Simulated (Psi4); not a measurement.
**C2H6 (ethane): CCSD/def2-SVPD**

Aim: the vertical ionisation energy of C2H6 (ethane) at CCSD/def2-SVPD, from 2 runs. 

Program for the calculation: Psi4 1.11.

3 further runs of the same task are left out: 3 set aside as unsound or not needed.

**Experimental background.**

Gas-phase NMR on pure $^{13}$C-enriched ethane at room temperature, extrapolated to zero density, gives absolute isotropic shieldings for $^{13}$C$_2$H$_6$ of $180.775 \pm 0.002$ ppm for carbon and $29.889 \pm 0.002$ ppm for hydrogen [1]. Both rest on adopted shieldings of liquid TMS, $186.37$ and $32.815$ ppm [1], so the absolute carbon scale is less certain than the quoted error suggests. The spin–spin couplings are $^1J(\mathrm{C,H}) = 124.98 \pm 0.03$ Hz, $^1J(\mathrm{C,C}) = 35.00 \pm 0.02$ Hz, $^2J(\mathrm{C,H}) = -4.79 \pm 0.02$ Hz and $^3J(\mathrm{H,H}) = 8.08 \pm 0.02$ Hz [1]. The last is an average over internal rotation, to be compared with a weighted mean of gauche and trans couplings. Earlier measurements quoted in the same paper differ from these couplings by up to about $0.6$ Hz [1].

The infrared bands come from ethane formed within ices, not from the gas. The CH$_3$ rock lies at $822$ cm$^{-1}$ in a UV-irradiated CH$_3$OH:CH$_4$ ice at 30 K [2]. In an ice grown from C$_2$H$_2$, CO and H on gold at 10 K, bands at $1371$ and $2882$ cm$^{-1}$ are assigned to $\nu_6$ and $\nu_5$ [3]. Ethane produced from acetic acid in xenon at 10 K absorbs at $2880$ and $2973$ cm$^{-1}$ [4]; the lower band agrees with the $\nu_5$ position to $2$ cm$^{-1}$. Against a static calculation at the equilibrium geometry, vibrational averaging lowers both shieldings, while the C–H stretching bands fall roughly $100$ cm$^{-1}$ or more below harmonic values, mostly through anharmonicity and only by about $10$ cm$^{-1}$ through the surroundings.

Sources

[1] "Gas-Phase Studies of NMR Shielding and Indirect Spin–Spin Coupling in 13C-Enriched Ethane and Ethylene" (2024, doi:10.3390/molecules29184460)
[2] "Formation rates of complex organics in UV irradiated CH3OH-rich ices I: Experiments" (2009, arXiv:0908.1169)
[3] "Formation of interstellar propanal and 1-propanol ice: a pathway involving solid-state CO hydrogenation" (2019, arXiv:1905.07801)
[4] "UV-photoprocessing of acetic acid (CH3COOH)-bearing interstellar ice analogs" (2023, arXiv:2312.01845)

The runs below aren't set against these values.

## Step 1: The molecule

C2H6: 8 atoms, total charge 0, spin state singlet. As SMILES, `CC`. Geometry: relaxed at PBE0-D4/def2-TZVP.

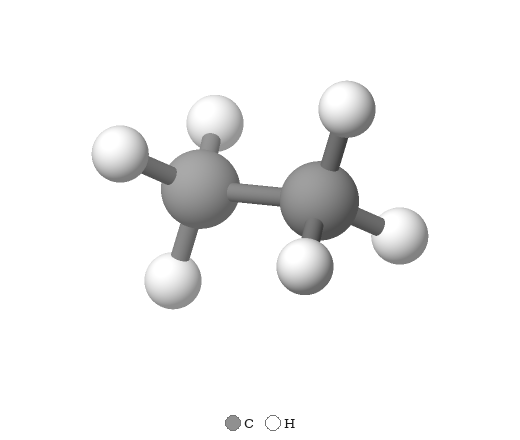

The structure, seen from a chosen angle (carbon grey, hydrogen white).

## Step 2: A single-point energy at CCSD/def2-SVPD

Contents of calc.dat:

```
memory 1.6 GB

molecule {
  0 1
  C     -0.326800     0.132200    -0.672500
  C      0.326800    -0.132200     0.672500
  H      0.070500    -0.529600    -1.445900
  H     -1.407100    -0.025700    -0.629000
  H     -0.158600     1.160200    -1.002400
  H     -0.070400     0.529600     1.445900
  H      1.407100     0.025600     0.628900
  H      0.158500    -1.160100     1.002500
  symmetry c1
  no_reorient
  no_com
}

set basis def2-SVPD
set puream true
set e_convergence 1e-09
set d_convergence 1e-08
set scf_type pk
set num_frozen_docc 2

e = energy('ccsd')
```

Run with:

```console
psi4 -i calc.dat -o calc.out -n 1
```

calc.out:

```text
[...]
  Running in c1 symmetry.
[...]
  Nuclear repulsion =   42.328529513041303
[...]
  Multiplicity = 1
[...]
  Nalpha       = 9
  Nbeta        = 9
[...]
    Number of basis functions: 88
[...]
   @RHF iter   1:   -79.09678556197251   -4.62885e-01   3.97595e-03 DIIS/ADIIS
[...]
   @RHF iter   9:   -79.17697784946299   -2.52953e-12   2.52229e-09 DIIS
[...]
    Orbital Energies [Eh]
    ---------------------
    Doubly Occupied:
       1A    -11.218947     2A    -11.218370     3A     -1.010137
       4A     -0.832864     5A     -0.597952     6A     -0.597934
       7A     -0.515847     8A     -0.486329     9A     -0.486303
[...]
  @RHF Final Energy:   -79.17697784946299
   => Energetics <=
    Nuclear Repulsion Energy =             42.3285295130413033
    One-Electron Energy =                -189.0816443881831503
    Two-Electron Energy =                  67.5761370256788609
    Total Energy =                        -79.1769778494629861
[...]
 Multipole Moments:
 ------------------------------------------------------------------------------------
     Multipole            Electronic (a.u.)      Nuclear  (a.u.)        Total (a.u.)
 ------------------------------------------------------------------------------------
 L = 1.  Multiply by 2.5417464519 to convert [e a0] to [Debye]
 Dipole X            :         -0.0000071            0.0000000           -0.0000071
 Dipole Y            :         -0.0000115           -0.0000000           -0.0000115
 Dipole Z            :          0.0000237            0.0000000            0.0000237
 Magnitude           :                                                    0.0000273
[...]
      * MP2 total energy                      =  -79.491955752320294
[...]
      * CCSD total energy                     =  -79.528076247019271
[...]
```

It took 15 s on 1 thread of Intel Xeon Platinum 8488C (Sapphire Rapids), shared host; peak memory 0.77 GiB.

## Step 3: The doublet cation, same level

Contents of job.inp:

```
memory 1600 MB

molecule molecule1 {
  1 2
  C     -0.326800     0.132200    -0.672500
  C      0.326800    -0.132200     0.672500
  H      0.070500    -0.529600    -1.445900
  H     -1.407100    -0.025700    -0.629000
  H     -0.158600     1.160200    -1.002400
  H     -0.070400     0.529600     1.445900
  H      1.407100     0.025600     0.628900
  H      0.158500    -1.160100     1.002500
  units angstrom
  symmetry c1
}

set basis def2-SVPD
set reference uhf
set puream true
set e_convergence 1e-09
set d_convergence 1e-08
set scf_type pk
set num_frozen_docc 2
set maxiter 100

energy("ccsd")
print_variables()
```

Run with:

```console
psi4 job.inp job.out -n 1
```

job.out:

```text
[...]
  Running in c1 symmetry.
[...]
  Nuclear repulsion =   42.328529513041303
[...]
  Multiplicity = 2
[...]
  Nalpha       = 9
  Nbeta        = 8
[...]
    Number of basis functions: 88
[...]
   @UHF iter   1:   -78.67457817318277   -4.06778e-02   2.79211e-03 ADIIS/DIIS
[...]
   @UHF iter  35:   -78.72639354898840   -5.13580e-11   8.27655e-09 DIIS
[...]
   @S^2 Observed:                7.699525886E-01
[...]
    Orbital Energies [Eh]
    ---------------------
    Alpha Occupied:
       1A    -11.526297     2A    -11.525698     3A     -1.325752
       4A     -1.156865     5A     -0.937730     6A     -0.889172
       7A     -0.834272     8A     -0.822964     9A     -0.774427
    Alpha Virtual:
      10A     -0.085725    11A     -0.049351    12A     -0.009237
      13A      0.002572    14A      0.007658    15A      0.008316
      16A      0.044348    17A      0.058711    18A      0.065923
      19A      0.072054    20A      0.080768    21A      0.091127
      22A      0.136547    23A      0.139324    24A      0.191486
      25A      0.212278    26A      0.218117    27A      0.259686
[...]
  @UHF Final Energy:   -78.72639354898840
   => Energetics <=
    Nuclear Repulsion Energy =             42.3285295130413033
    One-Electron Energy =                -183.7054306174895544
    Two-Electron Energy =                  62.6505075554598605
    Total Energy =                        -78.7263935489883977
  UHF NO Occupations:
  HONO-2 :    7  A 1.9973158
  HONO-1 :    8  A 1.9950413
[...]
 Multipole Moments:
 ------------------------------------------------------------------------------------
     Multipole            Electronic (a.u.)      Nuclear  (a.u.)        Total (a.u.)
 ------------------------------------------------------------------------------------
 L = 1.  Multiply by 2.5417464519 to convert [e a0] to [Debye]
 Dipole X            :          0.0002028            0.0000000            0.0002028
 Dipole Y            :         -0.0001276           -0.0000000           -0.0001276
 Dipole Z            :          0.0008211            0.0000000            0.0008211
 Magnitude           :                                                    0.0008553
[...]
      * MP2 total energy                      =  -79.029163060321665
[...]
      * CCSD total energy                     =  -79.061867098766811
[...]
```

It took 56 s on 1 thread of Intel Xeon Platinum 8488C (Sapphire Rapids), shared host; peak memory 0.82 GiB.

## Step 4: What came out

At CCSD/def2-SVPD, 2 core orbitals frozen:

| quantity | value |
| --- | --- |
| singlet C2H6: total energy | -79.52808 Eh |
| singlet C2H6: HOMO energy (Hartree–Fock orbitals) | -13.23 eV |
| singlet C2H6: LUMO energy (Hartree–Fock orbitals) | 2.82 eV |
| singlet C2H6: HOMO–LUMO gap (Hartree–Fock orbitals) | 16.06 eV |
| singlet C2H6: correlation energy (2 core orbitals frozen) | -351.1 mEh |
| singlet C2H6: T1 diagnostic | 0.007 |
| doublet cation: total energy | -79.06187 Eh |
| doublet cation: HOMO energy (Hartree–Fock orbitals) (highest over α and β) | -20.55 eV |
| doublet cation: LUMO energy (Hartree–Fock orbitals) (lowest over α and β) | -11.35 eV |
| doublet cation: correlation energy (2 core orbitals frozen) | -335.5 mEh |
| doublet cation: ⟨S²⟩ of the reference determinant | 0.770 |
| doublet cation: T1 diagnostic | 0.014 |
| vertical ionisation energy (to the doublet cation) | 12.686 eV |

Removing an electron at fixed nuclei costs 12.69 eV (1224 kJ/mol).
